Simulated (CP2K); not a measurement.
System: InP, space group Fm-3m (No. 225).

The given structure:
```xyz
2
Lattice="3.9157 0.0000 0.0000 1.9579 3.3911 0.0000 1.9579 1.1304 3.1972" Properties=species:S:1:pos:R:3 pbc="T T T"
In    0.0000    0.0000    0.0000
P     3.9157    2.2607    1.5986
```

How it was computed, with CP2K 2026.2: DFT in Gaussian orbitals with a plane-wave density, no spin polarisation; energies at scaled volumes of the given cell, shape and fractions fixed, counted from the fit's minimum, third-order Birch-Murnaghan fit. Level: PBE.

| setting | value |
| --- | --- |
| k mesh | 8×8×8 |
| occupations | Fermi–Dirac |
| smearing width | 0.05 eV |
| potentials | GTH PBE with UZH TZVP basis |
| density cutoff | 6123 eV |
| program settings | ngrids 4, basis sets In TZVP-MOLOPT-PBE-GTH-q13, basis sets P TZVP-MOLOPT-PBE-GTH-q5, cutoff ry 450 Ry, rel cutoff ry 60 Ry |

Describe the result: the energy and pressure against volume. The volume takes the values 19.95, 20.38, 20.80, 21.23, 21.65, 22.08, 22.50 Å³/atom.

A third-order Birch–Murnaghan fit gives V0 = 21.39 Å³/atom, B0 = 72.7 GPa and B′ = 5.1. The energy is 25.13 meV/atom at volume 19.95 Å³/atom and 11.84 meV/atom at 22.50 Å³/atom; the lowest computed point is at volume 21.23 Å³/atom (0.26 meV/atom), and no other minimum shows. The pressure falls from 6.01 GPa at volume 19.95 Å³/atom to −3.21 GPa at 22.50 Å³/atom, and changes sign near 21.39 Å³/atom.

```tsv
volume (Å³/atom)	energy (meV/atom)	pressure (GPa)
19.95	25.13	6.01
20.38	11.94	3.98
20.80	3.84	2.17
21.23	0.26	0.56
21.65	0.72	-0.87
22.08	4.73	-2.13
22.50	11.84	-3.21
```

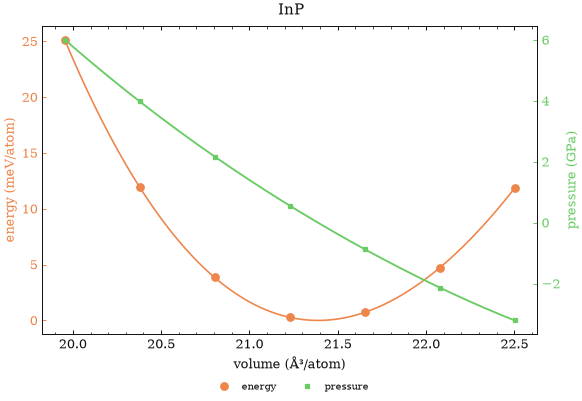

The PBE equation of state behind this (2 atoms in its input) took 13 min on one thread of Arm Neoverse N1. The host was shared with other jobs, which can slow a run.
